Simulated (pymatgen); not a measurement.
# X-ray and neutron powder patterns of Be₁₂Co

Be₁₂Co, tetragonal, space group I4/mmm (No. 139), with a = 7.157 Å and c = 4.082 Å (computed by DFT). The two patterns below are simulations from the same structure, for Mo Kα radiation (0.7107 Å) and neutrons of 1.5402 Å (without magnetic scattering). The axis d doesn’t depend on the wavelength, so lines of the same planes stand at the same place.

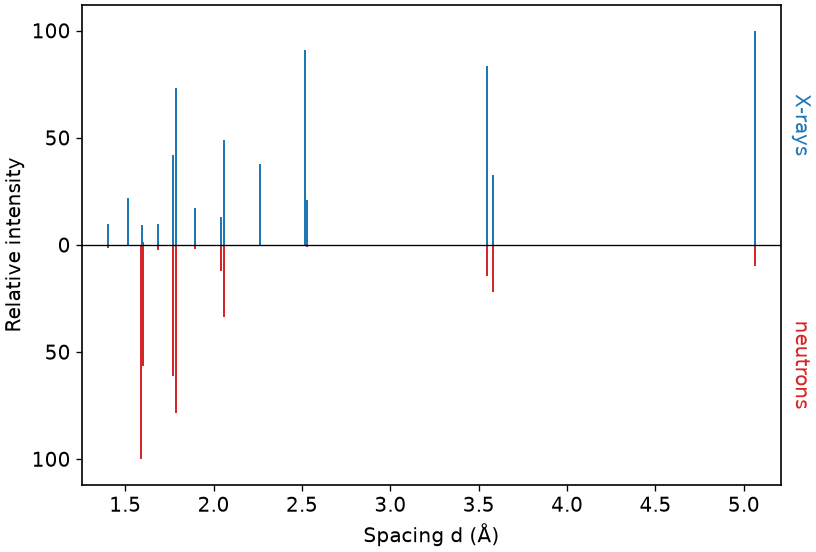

In the range that both cover, (110) (d = 5.061 Å) is the strongest line with X-rays and (222) (d = 1.589 Å) with neutrons. (420) goes from 2 % with X-rays to 56 % with neutrons. (110) goes from 100 % with X-rays to 10 % with neutrons. X-rays scatter from electrons, so Co with 27 of them outweighs Be with 4, and the atoms' scattering falls off towards small d. Neutrons scatter from nuclei, without such a fall-off, and with scattering lengths that have nothing to do with the number of electrons: 2.5 fm for Co and 7.8 fm for Be. The X-ray pattern was computed with the atoms at rest, the neutron pattern with B factors of 1.4 to 2.6 Å². Both patterns are scaled to their strongest line in the range shown; lines under about 0.5 % are missing. Whether Be₁₂Co takes this structure at room conditions isn't tested here.

Run times and hardware (pymatgen, Be12Co), all on 1 thread of Arm Neoverse V1, shared host:

| run | wall time |
| --- | --- |
| X-ray powder pattern | 1.4 s |
| neutron powder pattern | 1.4 s |
